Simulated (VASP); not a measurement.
# BiTeBr: zone-centre modes as displacements

BiTeBr (space group P3m1, No. 156). The arrows show how the atoms move in one of the vibrations at the zone centre; half a period later all arrows turn round. Modes computed with PBEsol+D3(BJ) in VASP, at the computed lattice constants.

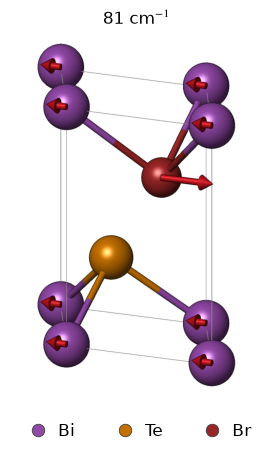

The mode at 81 cm⁻¹ is twofold, so the motion can also point elsewhere; in it Br has 71 % of the kinetic energy.

Run time: 2.2 min on 2 MPI ranks of Intel Xeon 6975P-C (Granite Rapids), shared host (VASP, finite displacements, PBEsol+D3(BJ), BiTeBr, 3 atoms, k-mesh 6×6×4, cutoff 450 eV).
